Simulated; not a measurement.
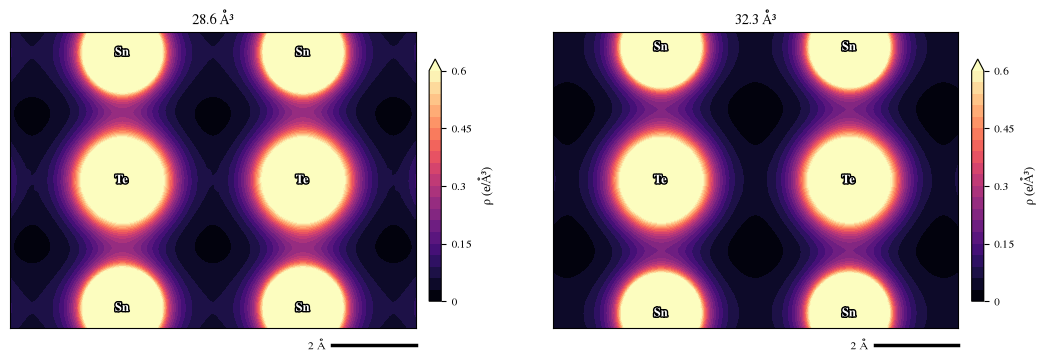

SnTe. The valence pseudo-density of cells scaled evenly to different volumes (given per atom above each panel), on the (011̄) plane of each (indices in the axes of the cell below), at one length scale and on one colour scale.

The calculation used DFT, r2SCAN, PAW with the program's default frozen-core files, scalar-relativistic; relaxation of cell and atoms.

Core electrons are frozen (PAW), and the valence fields are smoothed inside the atomic spheres.

The largest cell:

```yaml
crystal:
  lattice:
    - [0.00000, 3.18518, 3.18518]
    - [3.18518, 0.00000, 3.18518]
    - [3.18518, 3.18518, 0.00000]
  atoms:
    - { symbol: Sn, position: [0.00000, 0.00000, 0.00000] }
    - { symbol: Te, position: [0.50000, 0.50000, 0.50000] }
```

| volume (Å³/atom) | Sn–Te contact in the plane (Å) | ρ at its midpoint (e/Å³) | pressure (GPa) | 
| --- | --- | --- | --- |
| 28.59 | 3.058 | 0.263 | 7.0 | 
| 29.92 | 3.104 | ? | ? | 
| 32.31 | 3.185 | 0.217 | 0.0 | 

**Estimate the missing row, and compare with the calculation.**

Over the known rows ln ρ falls by 1.51 per Å of Sn–Te distance (the line through the two), which gives 0.245 e/Å³ at 3.104 Å; the calculation gives 0.245 e/Å³. For the pressure, a straight line in volume between the neighbouring rows gives 4.5 GPa; the calculation gives 4.0, lower because pressure rises ever faster on compression.

Run times: 3 timed runs behind this (r2SCAN relaxation; inputs of 2 atoms) took 47 to 52 s of wall time each, on one thread of Intel Xeon Platinum 8488C (Sapphire Rapids). Launch command: `dft run input.yaml --threads 1 --pin off --max-ram 3072MiB --backend cpu --events-out ev --progress --plain --runs-dir out`. The hosts were shared, and the program was a development build.
